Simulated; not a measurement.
# Bands of AlGaP₂ along high-symmetry lines

AlGaP₂, tetragonal, space group P4̄m2 (No. 115), a = 3.859 Å and c = 5.452 Å. The bands below were taken from a PBEsol calculation by the program (a plane-wave cutoff of 420 eV and 8 × 8 × 6 k-points). Dots are the computed points. Zero is the top of the valence band.

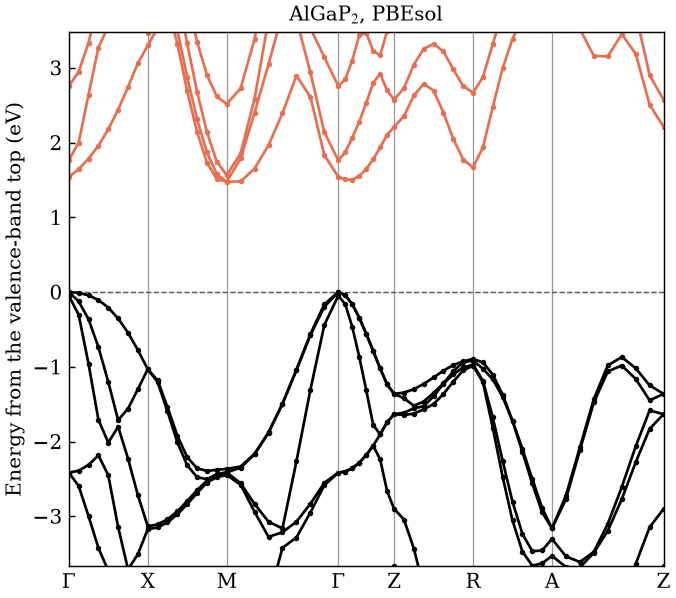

**Where on the path does the valence band peak?** At Γ.

**Where is the bottom of the conduction band?** At M.

**Is the gap on this path direct, and how large is it?** Indirect, 1.48 eV; the smallest vertical gap is 1.54 eV.

PBEsol as a rule gives too small a gap, so the measured one is probably larger. Whether AlGaP₂ takes this structure at room conditions isn't tested here.

What the underlying runs cost (PBEsol, AlGaP2, 4 atoms, k-mesh 8×8×6, cutoff 420 eV), all on 2 threads of Intel Xeon Platinum 8581C at 2.30GHz (Emerald Rapids), shared host:

| run | dense mesh | wall time |
| --- | --- | --- |
| cell relaxation | – | 6 s |
| SCF, dense-mesh levels and bands, from a saved state | 8×8×6 | 6 s |
